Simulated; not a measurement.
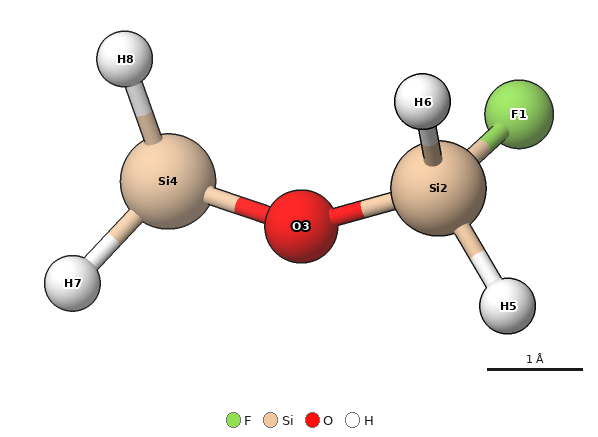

**Figure 1.** The structure as given in the input (ball-and-stick view, seen at a tilt; atoms are numbered from 1 in the order of the input). Bond lengths as drawn: F–Si 1.59 Å, H–Si 1.48 to 1.49 Å and O–Si 1.62 to 1.64 Å.

Molecular dynamics of Si2H4OF (part 1 of 2)

System: Si2H4OF, multiplicity 2, SMILES F[SiH2]O[SiH2].
Method: UKS PBE-d4/def2-SVP.

The geometry comes from this level: PBE0-D4/def2-TZVP. Figures and captions count atoms from 1; the log counts them from 0 in places.

The input:
```yaml
crystal:
  periodic: [false, false, false]
  atoms:
    - {symbol: F, position_ang: [-0.126484, 1.802099, 1.445916]}
    - {symbol: Si, position_ang: [0.391252, 1.262025, 0.038702]}
    - {symbol: O, position_ang: [-0.397340, -0.101704, -0.339371]}
    - {symbol: Si, position_ang: [-0.821382, -1.636387, 0.065927]}
    - {symbol: H, position_ang: [0.081530, 2.283459, -0.980603]}
    - {symbol: H, position_ang: [1.839755, 0.995759, 0.178127]}
    - {symbol: H, position_ang: [-1.207763, -2.342842, -1.186622]}
    - {symbol: H, position_ang: [0.332631, -2.319510, 0.722024]}
basis:
  gaussian: {orbitals: def2-SVP}
magnetization: {spin_polarized: true, initial_magnetization: 1}
hamiltonian: {xc: {name: PBE}, dispersion: d4}
md: {timestep: 1 fs, n_steps: 30, ensemble: nve, temperature: 1000, initial_velocities: maxwell_boltzmann, seed: 20}
```

Launched with:
```bash
dft run in.yaml --threads 4 --pin off --events-out ev --progress --plain --max-ram 10444MiB
```

The program's output:
```
Functional definition: PBE
  name "PBE"
  cite "Perdew, Burke & Ernzerhof, Phys. Rev. Lett. 77, 3865 (1996) doi:10.1103/PhysRevLett.77.3865"
  parent pbe
  parameter kappa = 0.804
  parameter beta = 0.06672455060314922
  exchange = pbe_x(kappa = kappa, mu = beta*pi^2/3)
  correlation = pbe_c(beta = beta)
915 factors; their error is unknown
mean field evaluation 1: about -20558.1505 eV, gradient 4.2e1 eV
mean field evaluation 2: about -20524.0609 eV, gradient 9.9e1 eV
mean field evaluation 4: about -20564.1438 eV, gradient 8.9e0 eV
mean field evaluation 8: about -20564.3920 eV, gradient 2.6e-1 eV
mean field evaluation 16: about -20564.3190 eV, gradient 8.5e-5 eV
mean field -20564.31898927 eV, -755.7247838597 hartree, gradient 1.7e-5 eV, S^2 0.751256; 0 other end points of the search recorded, 0 dependent functions left out
the calculation of the forces begins
reference -20564.31902643 eV, -755.7247852253 hartree; 25, 24 occupied and 59, 60 virtual orbitals, 915 factors
md step     0: t =     0.00 fs  T =  1000.0 K  F+E_penalty+E_count = -20564.48464479 eV  E_kin = 0.775560 eV  conserved = -20563.70908480 eV  (28 SCF iters)
these checks for a lower state are left out or cut short: starts, cluster_reference, orbital_swaps, neighbouring_geometries, increment
915 factors; their error is unknown
mean field -20564.31325197 eV, -755.7245730176 hartree, gradient 1.3e-5 eV, S^2 0.751238; 0 other end points of the search recorded, 0 dependent functions left out
the calculation of the forces begins
reference -20564.31328919 eV, -755.7245743857 hartree; 25, 24 occupied and 59, 60 virtual orbitals, 915 factors
md step     1: t =     1.00 fs  T =   992.2 K  F+E_penalty+E_count = -20564.47910784 eV  E_kin = 0.769475 eV  conserved = -20563.70963313 eV  (30 SCF iters, 3 dispersion substeps)
[... from here on the SCF iterations and repeated set-up lines of each step are left out, up to the last step ...]
md step     2: t =     2.00 fs  T =   931.2 K  F+E_penalty+E_count = -20564.43142121 eV  E_kin = 0.722213 eV  conserved = -20563.70920794 eV  (30 SCF iters, 3 dispersion substeps)
md step     3: t =     3.00 fs  T =   825.9 K  F+E_penalty+E_count = -20564.34852663 eV  E_kin = 0.640498 eV  conserved = -20563.70802851 eV  (30 SCF iters, 3 dispersion substeps)
md step     4: t =     4.00 fs  T =   699.4 K  F+E_penalty+E_count = -20564.24902923 eV  E_kin = 0.542431 eV  conserved = -20563.70659797 eV  (30 SCF iters, 3 dispersion substeps)
md step     5: t =     5.00 fs  T =   580.3 K  F+E_penalty+E_count = -20564.15545466 eV  E_kin = 0.450031 eV  conserved = -20563.70542371 eV  (30 SCF iters, 3 dispersion substeps)
md step     6: t =     6.00 fs  T =   491.8 K  F+E_penalty+E_count = -20564.08628712 eV  E_kin = 0.381432 eV  conserved = -20563.70485555 eV  (30 SCF iters, 3 dispersion substeps)
md step     7: t =     7.00 fs  T =   445.4 K  F+E_penalty+E_count = -20564.05046177 eV  E_kin = 0.345445 eV  conserved = -20563.70501632 eV  (30 SCF iters, 3 dispersion substeps)
md step     8: t =     8.00 fs  T =   438.1 K  F+E_penalty+E_count = -20564.04550605 eV  E_kin = 0.339738 eV  conserved = -20563.70576782 eV  (30 SCF iters, 3 dispersion substeps)
md step     9: t =     9.00 fs  T =   455.4 K  F+E_penalty+E_count = -20564.05987417 eV  E_kin = 0.353163 eV  conserved = -20563.70671163 eV  (30 SCF iters, 3 dispersion substeps)
md step    10: t =    10.00 fs  T =   479.6 K  F+E_penalty+E_count = -20564.07927365 eV  E_kin = 0.371962 eV  conserved = -20563.70731148 eV  (30 SCF iters, 3 dispersion substeps)
md step    11: t =    11.00 fs  T =   499.8 K  F+E_penalty+E_count = -20564.09481806 eV  E_kin = 0.387608 eV  conserved = -20563.70721022 eV  (30 SCF iters, 3 dispersion substeps)
md step    12: t =    12.00 fs  T =   517.7 K  F+E_penalty+E_count = -20564.10809321 eV  E_kin = 0.401496 eV  conserved = -20563.70659707 eV  (30 SCF iters, 3 dispersion substeps)
md step    13: t =    13.00 fs  T =   543.9 K  F+E_penalty+E_count = -20564.12799597 eV  E_kin = 0.421815 eV  conserved = -20563.70618067 eV  (30 SCF iters, 3 dispersion substeps)
md step    14: t =    14.00 fs  T =   585.0 K  F+E_penalty+E_count = -20564.16024060 eV  E_kin = 0.453690 eV  conserved = -20563.70655096 eV  (30 SCF iters, 3 dispersion substeps)
md step    15: t =    15.00 fs  T =   633.6 K  F+E_penalty+E_count = -20564.19891359 eV  E_kin = 0.491376 eV  conserved = -20563.70753716 eV  (30 SCF iters, 3 dispersion substeps)
md step    16: t =    16.00 fs  T =   671.3 K  F+E_penalty+E_count = -20564.22902557 eV  E_kin = 0.520644 eV  conserved = -20563.70838148 eV  (30 SCF iters, 3 dispersion substeps)
md step    17: t =    17.00 fs  T =   682.2 K  F+E_penalty+E_count = -20564.23760340 eV  E_kin = 0.529118 eV  conserved = -20563.70848555 eV  (30 SCF iters, 3 dispersion substeps)
md step    18: t =    18.00 fs  T =   663.9 K  F+E_penalty+E_count = -20564.22275319 eV  E_kin = 0.514920 eV  conserved = -20563.70783269 eV  (28 SCF iters, 3 dispersion substeps)
md step    19: t =    19.00 fs  T =   628.4 K  F+E_penalty+E_count = -20564.19422032 eV  E_kin = 0.487384 eV  conserved = -20563.70683672 eV  (30 SCF iters, 3 dispersion substeps)
md step    20: t =    20.00 fs  T =   594.8 K  F+E_penalty+E_count = -20564.16726722 eV  E_kin = 0.461278 eV  conserved = -20563.70598957 eV  (30 SCF iters, 3 dispersion substeps)
md step    21: t =    21.00 fs  T =   579.5 K  F+E_penalty+E_count = -20564.15505550 eV  E_kin = 0.449427 eV  conserved = -20563.70562888 eV  (30 SCF iters, 3 dispersion substeps)
md step    22: t =    22.00 fs  T =   589.7 K  F+E_penalty+E_count = -20564.16319273 eV  E_kin = 0.457315 eV  conserved = -20563.70587761 eV  (30 SCF iters, 3 dispersion substeps)
md step    23: t =    23.00 fs  T =   620.2 K  F+E_penalty+E_count = -20564.18768472 eV  E_kin = 0.481041 eV  conserved = -20563.70664388 eV  (30 SCF iters, 3 dispersion substeps)
md step    24: t =    24.00 fs  T =   656.0 K  F+E_penalty+E_count = -20564.21640981 eV  E_kin = 0.508781 eV  conserved = -20563.70762901 eV  (30 SCF iters, 3 dispersion substeps)
md step    25: t =    25.00 fs  T =   677.7 K  F+E_penalty+E_count = -20564.23396469 eV  E_kin = 0.525602 eV  conserved = -20563.70836275 eV  (30 SCF iters, 3 dispersion substeps)
md step    26: t =    26.00 fs  T =   671.4 K  F+E_penalty+E_count = -20564.22908926 eV  E_kin = 0.520713 eV  conserved = -20563.70837667 eV  (30 SCF iters, 3 dispersion substeps)
md step    27: t =    27.00 fs  T =   637.2 K  F+E_penalty+E_count = -20564.20173254 eV  E_kin = 0.494178 eV  conserved = -20563.70755482 eV  (30 SCF iters, 3 dispersion substeps)
md step    28: t =    28.00 fs  T =   590.6 K  F+E_penalty+E_count = -20564.16442463 eV  E_kin = 0.458013 eV  conserved = -20563.70641132 eV  (30 SCF iters, 3 dispersion substeps)
md step    29: t =    29.00 fs  T =   552.5 K  F+E_penalty+E_count = -20564.13428396 eV  E_kin = 0.428463 eV  conserved = -20563.70582111 eV  (30 SCF iters, 3 dispersion substeps)
these checks for a lower state are left out or cut short: starts, cluster_reference, orbital_swaps, neighbouring_geometries, increment
915 factors; their error is unknown
mean field -20563.95829356 eV, -755.7115285368 hartree, gradient 1.5e-5 eV, S^2 0.751304; 0 other end points of the search recorded, 0 dependent functions left out
the calculation of the forces begins
reference -20563.95833090 eV, -755.7115299091 hartree; 25, 24 occupied and 59, 60 virtual orbitals, 915 factors
915 factors; their error is unknown
mean field evaluation 256: about -20564.0307 eV, gradient 2.8e-1 eV
mean field -20563.95829356 eV, -755.7115285368 hartree, gradient 1.4e-5 eV, S^2 0.751304; 1 other end points of the search recorded, 0 dependent functions left out
the calculation of the forces begins
reference -20563.95833090 eV, -755.7115299091 hartree; 25, 24 occupied and 59, 60 virtual orbitals, 915 factors
md step    30: t =    30.00 fs  T =   533.6 K  F+E_penalty+E_count = -20564.12007186 eV  E_kin = 0.413838 eV  conserved = -20563.70623405 eV  (29 SCF iters, 3 dispersion substeps)
```

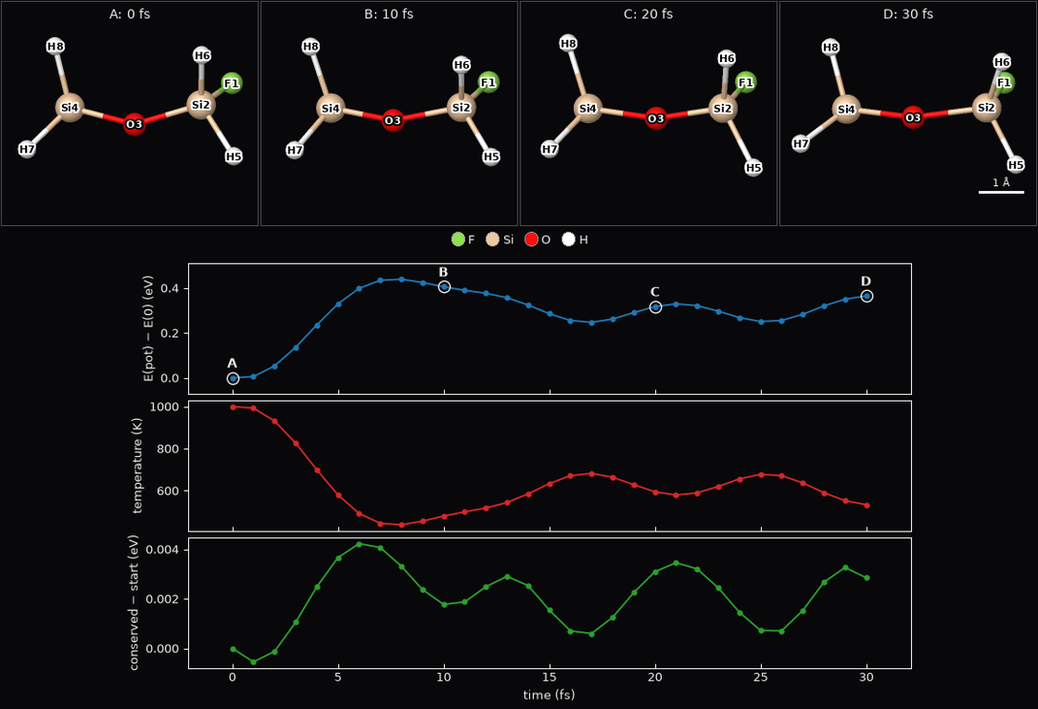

**Figure 2.** Frames of the molecular dynamics (ball-and-stick, seen at a tilt) above the curves, on which the letters mark them. The trajectory kept here has 31 frames over 30 fs. The temperature starts at 1000 K, ranges from 438 to 1000 K and averages 624 K over the second half. The potential energy ends 0.365 eV above its first value. The conserved quantity stays within 0.0048 eV. After an unweighted best fit of the last frame on the first, the root-mean-square displacement is 0.30 Å, and H8 has moved furthest (0.48 Å).

```
Total energy: -20564.12010920 eV, -755.7174751517 hartree
Atom 0 at    -0.154012     1.650708     1.435444 Å, force    -0.205578     0.793883     1.725783 eV/Å
Atom 1 at     0.436416     1.421720    -0.029606 Å, force    -1.585055    -2.603165     0.154951 eV/Å
Atom 2 at    -0.237584    -0.150831    -0.270815 Å, force     0.760574     0.343025    -0.582866 eV/Å
Atom 3 at    -0.915698    -1.679469     0.086133 Å, force    -0.152210     1.779739    -0.081108 eV/Å
Atom 4 at    -0.301060     2.395982    -0.827196 Å, force     0.078329     0.389126    -0.842734 eV/Å
Atom 5 at     1.899650     1.495082     0.108010 Å, force     0.479176    -0.093709    -0.398622 eV/Å
Atom 6 at    -1.132770    -2.491716    -1.132115 Å, force     0.046474    -0.162546    -0.521184 eV/Å
Atom 7 at    -0.066987    -2.398463     1.033705 Å, force     0.578291    -0.446354     0.545780 eV/Å
Dipole moment:     0.212007     0.035989    -0.242771 e Å
```

Trajectory as extended XYZ (Å, eV, eV/Å), 25 of the 31 frames kept, from step=0 to step=30:
```
8
Properties=species:S:1:pos:R:3:forces:R:3 step=0 time_fs=0.0 energy=-20564.48465 temperature=1000.0
F    -0.1265    1.8021    1.4459   -0.4839   0.4970   1.3139
Si    0.3913    1.2620    0.0387    0.8359   0.5527  -0.7193
O    -0.3973   -0.1017   -0.3394   -0.3335  -0.0235  -0.6042
Si   -0.8214   -1.6364    0.0659   -0.4989  -0.8133   0.3957
H     0.0815    2.2835   -0.9806   -0.0623   0.2330  -0.2764
H     1.8398    0.9958    0.1781    0.3691  -0.0798   0.0080
H    -1.2078   -2.3428   -1.1866   -0.0948  -0.1795  -0.2763
H     0.3326   -2.3195    0.7220    0.2685  -0.1866   0.1587
8
Properties=species:S:1:pos:R:3:forces:R:3 step=1 time_fs=1.0 energy=-20564.47911 temperature=992.2
F    -0.1305    1.7947    1.4503   -0.3680   0.4444   1.0245
Si    0.3902    1.2644    0.0335    0.9328   0.5622  -0.8022
O    -0.3932   -0.1126   -0.3307   -0.0656   0.7814  -0.6610
Si   -0.8226   -1.6280    0.0667   -0.4442  -1.6669   0.4331
H     0.1145    2.2860   -1.0152   -0.1479   0.0715  -0.0350
H     1.8534    1.0031    0.1327    0.1709  -0.0620   0.1024
H    -1.1856   -2.3208   -1.2158   -0.0670  -0.1244  -0.0749
H     0.3380   -2.3393    0.7339   -0.0110  -0.0063   0.0131
8
Properties=species:S:1:pos:R:3:forces:R:3 step=2 time_fs=2.0 energy=-20564.43142 temperature=931.2
F    -0.1347    1.7876    1.4553   -0.2443   0.3878   0.7180
Si    0.3894    1.2669    0.0280    1.0513   0.5741  -0.8714
O    -0.3891   -0.1230   -0.3224    0.2146   1.6000  -0.7236
Si   -0.8240   -1.6201    0.0676   -0.4309  -2.5252   0.4384
H     0.1460    2.2893   -1.0501   -0.2355  -0.0911   0.2123
H     1.8686    1.0099    0.0883   -0.0564  -0.0410   0.1994
H    -1.1641   -2.3000   -1.2457   -0.0420  -0.0672   0.1449
H     0.3432   -2.3591    0.7459   -0.2568   0.1624  -0.1179
8
Properties=species:S:1:pos:R:3:forces:R:3 step=4 time_fs=4.0 energy=-20564.24903 temperature=699.4
F    -0.1434    1.7738    1.4661    0.0114   0.2780   0.0941
Si    0.3891    1.2726    0.0161    1.2353   0.5511  -0.8545
O    -0.3804   -0.1404   -0.3071    0.7314   3.0585  -0.8450
Si   -0.8272   -1.6074    0.0699   -0.5346  -3.9628   0.3817
H     0.2014    2.2919   -1.1118   -0.4217  -0.3026   0.5913
H     1.8955    1.0225    0.0061   -0.4324  -0.0109   0.3943
H    -1.1221   -2.2598   -1.2994   -0.0318  -0.0038   0.5136
H     0.3445   -2.3929    0.7656   -0.5577   0.3925  -0.2756
8
Properties=species:S:1:pos:R:3:forces:R:3 step=5 time_fs=5.0 energy=-20564.15546 temperature=580.3
F    -0.1478    1.7671    1.4716    0.1378   0.2316  -0.2064
Si    0.3895    1.2757    0.0097    1.2569   0.5080  -0.7345
O    -0.3755   -0.1466   -0.3003    0.9253   3.5829  -0.8873
Si   -0.8291   -1.6029    0.0713   -0.6241  -4.4209   0.3288
H     0.2235    2.2892   -1.1350   -0.5137  -0.3242   0.6857
H     1.9035    1.0286   -0.0297   -0.5276  -0.0064   0.4831
H    -1.1015   -2.2399   -1.3197   -0.0504  -0.0103   0.6239
H     0.3377   -2.4045    0.7718   -0.6042   0.4392  -0.2933
8
Properties=species:S:1:pos:R:3:forces:R:3 step=6 time_fs=6.0 energy=-20564.08629 temperature=491.8
F    -0.1521    1.7606    1.4771    0.2601   0.1943  -0.4902
Si    0.3904    1.2790    0.0030    1.2173   0.4466  -0.5318
O    -0.3700   -0.1506   -0.2939    1.0504   3.9033  -0.9066
Si   -0.8311   -1.5999    0.0727   -0.7170  -4.6442   0.2589
H     0.2407    2.2835   -1.1515   -0.5990  -0.2860   0.7075
H     1.9065    1.0346   -0.0610   -0.5452  -0.0085   0.5589
H    -1.0815   -2.2201   -1.3340   -0.0827  -0.0430   0.6730
H     0.3252   -2.4120    0.7752   -0.5840   0.4375  -0.2698
```

The run behind this (8 atoms in its input) needed 32 s of wall time on 4 threads of Arm Neoverse V1. The host was shared, and the program was a development build.
